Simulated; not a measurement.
# C₃H₄O₂S: one molecule under many settings, part 2 of 2

Gaussian basis; the settings change from run to run.

### Step 6. revPBE0/aug-cc-pVDZ

This run has a grid of angular degree 23, a point charge of 2.00 e beside it, D3(BJ) dispersion, the search for lower states set to off.

in.yaml

```yaml
crystal:
  periodic: [false, false, false]
  atoms:
    - {symbol: C, position_ang: [1.580299, -0.595812, -1.732170]}
    - {symbol: C, position_ang: [0.750730, -0.043863, -1.063310]}
    - {symbol: S, position_ang: [-0.440552, 0.770520, -0.125034]}
    - {symbol: C, position_ang: [-0.614946, -0.320238, 1.248180]}
    - {symbol: O, position_ang: [-1.657530, 0.766324, -0.875516]}
    - {symbol: O, position_ang: [0.134198, 1.997941, 0.330352]}
    - {symbol: H, position_ang: [2.316687, -1.079601, -2.332177]}
    - {symbol: H, position_ang: [-0.960117, -1.289465, 0.892077]}
    - {symbol: H, position_ang: [-1.365259, 0.139404, 1.893940]}
    - {symbol: H, position_ang: [0.339488, -0.396412, 1.766458]}
basis:
  gaussian: {orbitals: aug-cc-pVDZ, final_grid: {core_spheres: 8, valence_spheres: 7, degree: 23}, point_charges: [{charge: 2.00, position_ang: [6.000, -0.691, 0.532]}]}
hamiltonian: {xc: {name: revPBE0}, dispersion: d3bj}
scf: {lower_state_search: off}
output: {forces: true}
```

On the command line:

```console
$ dft run in.yaml --threads 4 --pin off --events-out ev --progress --plain --max-ram 10444MiB
```

Output:

```text
Functional definition: revPBE0
  name "revPBE0"
  cite "Zhang & Yang, Phys. Rev. Lett. 80, 890 (1998) doi:10.1103/PhysRevLett.80.890"
  cite "Adamo & Barone, J. Chem. Phys. 110, 6158 (1999) doi:10.1063/1.478522"
  cite "Perdew, Burke & Ernzerhof, Phys. Rev. Lett. 77, 3865 (1996) doi:10.1103/PhysRevLett.77.3865"
  parameter a = 0.25
  parameter kappa = 1.245
  parameter beta = 0.06672455060314922
  exchange = (1 - a)*pbe_x(kappa = kappa, mu = beta*pi^2/3) + a*exact_x
  correlation = pbe_c(beta = beta)
these checks for a lower state are left out or cut short: stability, starts, cluster_reference, orbital_swaps, neighbouring_geometries, increment
1770 factors; integrals over basis functions are off by at most 7.6e-4 eV
mean field evaluation 1: about -18084.7887 eV, gradient 7.8e1 eV
mean field evaluation 2: about -18074.1852 eV, gradient 1.1e2 eV
mean field evaluation 4: about -18096.5359 eV, gradient 5.4e0 eV
mean field evaluation 8: about -18096.6741 eV, gradient 5.8e-1 eV
mean field evaluation 16: about -18096.6749 eV, gradient 1.3e-4 eV
mean field -18096.67490949 eV, -665.0405365570 hartree, gradient 5.7e-6 eV, S^2 0.000000; 0 other end points of the search recorded, 0 dependent functions left out
the calculation of the forces begins
reference -18096.67498487 eV, -665.0405393272 hartree; 27, 27 occupied and 151, 151 virtual orbitals, 1770 factors
Total energy: -18097.21997134 eV, -665.0605672106 hartree
Atom 0 at     1.580299    -0.595812    -1.732170 Å, force     1.187444    -0.624653    -0.602804 eV/Å
Atom 1 at     0.750730    -0.043863    -1.063310 Å, force    -0.091950     0.144601     0.307703 eV/Å
Atom 2 at    -0.440552     0.770520    -0.125034 Å, force    -0.349346    -1.494380     0.787539 eV/Å
Atom 3 at    -0.614946    -0.320238     1.248180 Å, force     0.004909    -0.408856     0.329625 eV/Å
Atom 4 at    -1.657530     0.766324    -0.875516 Å, force    -2.219122    -0.129188    -1.590278 eV/Å
Atom 5 at     0.134198     1.997941     0.330352 Å, force     1.683319     2.620548     0.988866 eV/Å
Atom 6 at     2.316687    -1.079601    -2.332177 Å, force    -0.064252    -0.147897    -0.340856 eV/Å
Atom 7 at    -0.960117    -1.289465     0.892077 Å, force    -0.097693    -0.179888    -0.086903 eV/Å
Atom 8 at    -1.365259     0.139404     1.893940 Å, force    -0.136710     0.113991     0.084454 eV/Å
Atom 9 at     0.339488    -0.396412     1.766458 Å, force     0.171221     0.008532     0.134718 eV/Å
Dipole moment:    -0.093873    -0.695780     0.247959 e Å
Checks for a lower state left out: stability, starts, cluster_reference, orbital_swaps, neighbouring_geometries, increment
```

Run time: 2.1 s. Hardware: 4 threads of Arm Neoverse V2, shared host; peak memory 0.5 GiB.

Largest force 3.268 eV/Å, dipole 3.58 D.

### Step 7. rPW86-PBE/def2-mTZVP

Set apart from the defaults: charge +1, multiplicity 2, coordinates scaled by 1.25, a grid of angular degree 47.

in.yaml

```yaml
crystal:
  periodic: [false, false, false]
  atoms:
    - {symbol: C, position_ang: [1.975374, -0.744765, -2.165212]}
    - {symbol: C, position_ang: [0.938412, -0.054829, -1.329138]}
    - {symbol: S, position_ang: [-0.550690, 0.963150, -0.156293]}
    - {symbol: C, position_ang: [-0.768682, -0.400297, 1.560225]}
    - {symbol: O, position_ang: [-2.071912, 0.957905, -1.094395]}
    - {symbol: O, position_ang: [0.167748, 2.497426, 0.412940]}
    - {symbol: H, position_ang: [2.895859, -1.349501, -2.915221]}
    - {symbol: H, position_ang: [-1.200146, -1.611831, 1.115096]}
    - {symbol: H, position_ang: [-1.706574, 0.174255, 2.367424]}
    - {symbol: H, position_ang: [0.424360, -0.495515, 2.208072]}
basis:
  gaussian: {orbitals: def2-mTZVP, final_grid: {core_spheres: 20, valence_spheres: 16, degree: 47}}
total_charge: 1
magnetization: {spin_polarized: true, initial_magnetization: 1}
hamiltonian: {xc: {name: rPW86-PBE}}
```

Launched as before.

Output:

```text
Functional definition: rPW86-PBE
  name "rPW86-PBE"
  cite "Murray, Lee & Langreth, J. Chem. Theory Comput. 5, 2754 (2009) doi:10.1021/ct900365q"
  cite "Perdew, Burke & Ernzerhof, Phys. Rev. Lett. 77, 3865 (1996) doi:10.1103/PhysRevLett.77.3865"
  parent pbe
  exchange = rpw86_x
  correlation = pbe_c
1258 factors; their error is unknown
mean field evaluation 1: about -18079.8494 eV, gradient 8.8e1 eV
mean field evaluation 2: about -17628.5453 eV, gradient 2.0e2 eV
mean field evaluation 4: about -18081.6313 eV, gradient 6.1e1 eV
mean field evaluation 8: about -18096.7265 eV, gradient 5.2e1 eV
mean field evaluation 16: about -18109.8471 eV, gradient 6.2e-5 eV
mean field evaluation 32: about -18109.1727 eV, gradient 6.3e0 eV
mean field evaluation 64: about -18109.7160 eV, gradient 4.5e0 eV
mean field evaluation 96: about -18108.3305 eV, gradient 4.1e0 eV
mean field -18109.84708596 eV, -665.5246051136 hartree, gradient 2.1e-6 eV, S^2 0.761185; 10 other end points of the search recorded, 0 dependent functions left out
reference -18109.84720379 eV, -665.5246094438 hartree; 27, 26 occupied and 112, 113 virtual orbitals, 1258 factors
Total energy: -18109.84720379 eV, -665.5246094438 hartree
```

It took 14 s on 4 threads of Arm Neoverse V2, shared host; peak memory 0.4 GiB.

⟨S²⟩ 0.761.

### Step 8. CAM-B3LYP/x2c-TZVPPall

This run has D4 dispersion.

in.yaml

```yaml
crystal:
  periodic: [false, false, false]
  atoms:
    - {symbol: C, position_ang: [1.580299, -0.595812, -1.732170]}
    - {symbol: C, position_ang: [0.750730, -0.043863, -1.063310]}
    - {symbol: S, position_ang: [-0.440552, 0.770520, -0.125034]}
    - {symbol: C, position_ang: [-0.614946, -0.320238, 1.248180]}
    - {symbol: O, position_ang: [-1.657530, 0.766324, -0.875516]}
    - {symbol: O, position_ang: [0.134198, 1.997941, 0.330352]}
    - {symbol: H, position_ang: [2.316687, -1.079601, -2.332177]}
    - {symbol: H, position_ang: [-0.960117, -1.289465, 0.892077]}
    - {symbol: H, position_ang: [-1.365259, 0.139404, 1.893940]}
    - {symbol: H, position_ang: [0.339488, -0.396412, 1.766458]}
basis:
  gaussian: {orbitals: x2c-TZVPPall}
hamiltonian: {xc: {name: CAM-B3LYP}, dispersion: d4}
output: {forces: true}
```

The command is unchanged.

Output:

```text
Functional definition: CAM-B3LYP
  name "CAM-B3LYP"
  cite "Yanai, Tew & Handy, Chem. Phys. Lett. 393, 51 (2004) doi:10.1016/j.cplett.2004.06.011"
  cite "Iikura, Tsuneda, Yanai & Hirao, J. Chem. Phys. 115, 3540 (2001) doi:10.1063/1.1383587"
  cite "Becke, Phys. Rev. A 38, 3098 (1988) doi:10.1103/PhysRevA.38.3098"
  cite "Lee, Yang & Parr, Phys. Rev. B 37, 785 (1988) doi:10.1103/PhysRevB.37.785"
  cite "Vosko, Wilk & Nusair, Can. J. Phys. 58, 1200 (1980) doi:10.1139/p80-159"
  parameter alpha = 0.19
  parameter beta = 0.46
  parameter omega = 0.33/bohr
  parameter ac = 0.81
  # Exact exchange under (alpha + beta erf(omega r))/r, Becke's under what is left of 1/r.
  exchange = (1 - alpha - beta)*b88_x + beta*b88_x_sr(omega) + alpha*exact_x + beta*exact_x_lr(omega)
  correlation = (1 - ac)*vwn5_c + ac*lyp_c
1382 factors; their error is unknown
306 factors; integrals over basis functions are off by at most 1.3e-5 eV
mean field evaluation 1: about -18125.8775 eV, gradient 8.1e1 eV
mean field evaluation 2: about -18118.3769 eV, gradient 1.1e2 eV
mean field evaluation 4: about -18136.8706 eV, gradient 4.3e0 eV
mean field evaluation 8: about -18136.9352 eV, gradient 4.1e-1 eV
mean field evaluation 16: about -18136.9354 eV, gradient 1.6e-4 eV
mean field -18136.93537013 eV, -666.5200811958 hartree, gradient 3.4e-5 eV, S^2 0.000000; 0 other end points of the search recorded, 0 dependent functions left out
the calculation of the forces begins
reference -18136.93550286 eV, -666.5200860736 hartree; 27, 27 occupied and 226, 226 virtual orbitals, 1382 factors
Total energy: -18137.14637950 eV, -666.5278356473 hartree
Relativity: scalar
Atom 0 at     1.580299    -0.595812    -1.732170 Å, force    -0.439170     0.293743     0.352555 eV/Å
Atom 1 at     0.750730    -0.043863    -1.063310 Å, force     0.569580    -0.358182    -0.480530 eV/Å
Atom 2 at    -0.440552     0.770520    -0.125034 Å, force    -0.102200     0.147725     0.000984 eV/Å
Atom 3 at    -0.614946    -0.320238     1.248180 Å, force    -0.046076    -0.036556     0.105940 eV/Å
Atom 4 at    -1.657530     0.766324    -0.875516 Å, force     0.121300    -0.002990     0.075548 eV/Å
Atom 5 at     0.134198     1.997941     0.330352 Å, force    -0.055337    -0.124382    -0.043391 eV/Å
Atom 6 at     2.316687    -1.079601    -2.332177 Å, force    -0.065539     0.040927     0.055548 eV/Å
Atom 7 at    -0.960117    -1.289465     0.892077 Å, force     0.034582     0.092949     0.035759 eV/Å
Atom 8 at    -1.365259     0.139404     1.893940 Å, force     0.075657    -0.058724    -0.052546 eV/Å
Atom 9 at     0.339488    -0.396412     1.766458 Å, force    -0.092796     0.005489    -0.049866 eV/Å
Dipole moment:     0.408570    -0.820359     0.230826 e Å
```

Wall time 4 s (4 threads of Arm Neoverse V2, shared host); peak memory 0.86 GiB.

Largest force 0.827 eV/Å, dipole 4.54 D.

### Step 9. PBE/def2-mTZVPP

This run has coordinates scaled by 1.05, D4 dispersion.

in.yaml

```yaml
crystal:
  periodic: [false, false, false]
  atoms:
    - {symbol: C, position_ang: [1.659314, -0.625603, -1.818778]}
    - {symbol: C, position_ang: [0.788266, -0.046056, -1.116476]}
    - {symbol: S, position_ang: [-0.462579, 0.809046, -0.131286]}
    - {symbol: C, position_ang: [-0.645693, -0.336249, 1.310589]}
    - {symbol: O, position_ang: [-1.740406, 0.804640, -0.919292]}
    - {symbol: O, position_ang: [0.140908, 2.097838, 0.346870]}
    - {symbol: H, position_ang: [2.432522, -1.133581, -2.448786]}
    - {symbol: H, position_ang: [-1.008122, -1.353938, 0.936680]}
    - {symbol: H, position_ang: [-1.433522, 0.146374, 1.988637]}
    - {symbol: H, position_ang: [0.356462, -0.416233, 1.854781]}
basis:
  gaussian: {orbitals: def2-mTZVPP}
hamiltonian: {xc: {name: PBE}, dispersion: d4}
output: {forces: true}
```

Launched as before.

Output:

```text
Functional definition: PBE
  name "PBE"
  cite "Perdew, Burke & Ernzerhof, Phys. Rev. Lett. 77, 3865 (1996) doi:10.1103/PhysRevLett.77.3865"
  parent pbe
  parameter kappa = 0.804
  parameter beta = 0.06672455060314922
  exchange = pbe_x(kappa = kappa, mu = beta*pi^2/3)
  correlation = pbe_c(beta = beta)
1334 factors; their error is unknown
mean field evaluation 1: about -18073.9640 eV, gradient 9.7e1 eV
mean field evaluation 2: about -18008.2116 eV, gradient 2.1e2 eV
mean field evaluation 4: about -18090.1068 eV, gradient 2.3e1 eV
mean field evaluation 8: about -18091.3154 eV, gradient 1.5e-1 eV
mean field evaluation 16: about -18091.2891 eV, gradient 2.3e-3 eV
mean field -18091.28909472 eV, -664.8426115149 hartree, gradient 2.4e-5 eV, S^2 0.000000; 0 other end points of the search recorded, 0 dependent functions left out
the calculation of the forces begins
reference -18091.28913118 eV, -664.8426128545 hartree; 27, 27 occupied and 125, 125 virtual orbitals, 1334 factors
Total energy: -18091.52806186 eV, -664.8513933953 hartree
Atom 0 at     1.659314    -0.625603    -1.818778 Å, force    -1.712821     1.153259     1.367112 eV/Å
Atom 1 at     0.788266    -0.046056    -1.116476 Å, force     2.098166    -1.450810    -1.635733 eV/Å
Atom 2 at    -0.462579     0.809046    -0.131286 Å, force    -0.052134     0.313620    -0.242837 eV/Å
Atom 3 at    -0.645693    -0.336249     1.310589 Å, force    -0.104837    -0.436020     0.601264 eV/Å
Atom 4 at    -1.740406     0.804640    -0.919292 Å, force     1.014760    -0.082669     0.603921 eV/Å
Atom 5 at     0.140908     2.097838     0.346870 Å, force    -0.402416    -1.056802    -0.349911 eV/Å
Atom 6 at     2.432522    -1.133581    -2.448786 Å, force    -1.062569     0.705990     0.857682 eV/Å
Atom 7 at    -1.008122    -1.353938     0.936680 Å, force     0.438018     1.224741     0.360270 eV/Å
Atom 8 at    -1.433522     0.146374     1.988637 Å, force     0.927269    -0.509339    -0.858068 eV/Å
Atom 9 at     0.356462    -0.416233     1.854781 Å, force    -1.143437     0.138030    -0.703700 eV/Å
Dipole moment:     0.361888    -0.793613     0.272872 e Å
```

Run time: 1.2 s. Hardware: 4 threads of Arm Neoverse V2, shared host.

Largest force 3.030 eV/Å, dipole 4.39 D.

### Step 10. All runs side by side

```
                 level  charge  multiplicity               geometry  functions  energy (eV)   time
     wB97M-V/def2-TZVP       0             1                relaxed        216   -18102.932  7.5 s
        B3LYP5/cc-pVDZ       0             1                relaxed        108   -18095.712  3.2 s
         MP2/6-31++G**       0             1                 shaken        142   -18058.167  4.3 s
   LC-wPBE/aug-cc-pVTZ       1             2                relaxed        372   -18086.024   26 s
   revPBE0/aug-cc-pVDZ       0             1  relaxed, point charge        178   -18097.220  2.1 s
  rPW86-PBE/def2-mTZVP       1             2                 scaled        139   -18109.847   14 s
CAM-B3LYP/x2c-TZVPPall       0             1                relaxed        253   -18137.146    4 s
       PBE/def2-mTZVPP       0             1                 scaled        152   -18091.528  1.2 s
```

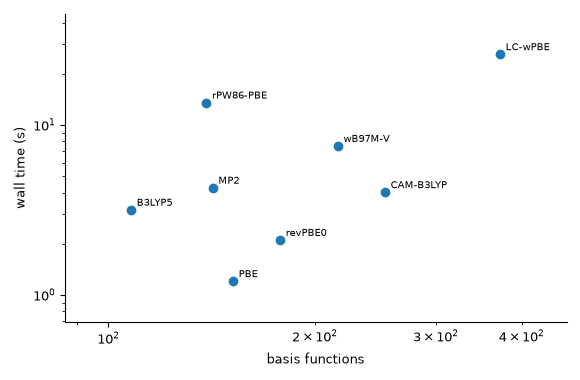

Wall time against the number of basis functions (shared host).

### Step 11. Results

This closing draws on all 2 parts.

| quantity | value |
| --- | --- |
| runs | 8 |
| quickest | PBE/def2-mTZVPP, 1.2 s |
| slowest | LC-wPBE/aug-cc-pVTZ, 26 s |
| spread of total energies, same state and geometry | 41.4 eV |
| dipole, same state and geometry | 4.22 to 4.54 D |

What this shows: Run time spans a factor of 22, from PBE/def2-mTZVPP to LC-wPBE/aug-cc-pVTZ. The jobs differ in tasks and options as well as level. Total energies at one charge and spin differ by 41 eV between levels, so only differences within one level mean anything. Some of these runs are scalar-relativistic and others not, which shifts the totals of all-electron atoms past neon by eV; core potentials, where a basis has them, take the core out of the total altogether. At the PBE0-D4/def2-TZVP geometry and in the same state, runs without warnings or point charges leave forces up to 3.31 eV/Å (B3LYP5/cc-pVDZ). At that geometry and state the dipole changes by 8 % between the lowest and highest value.
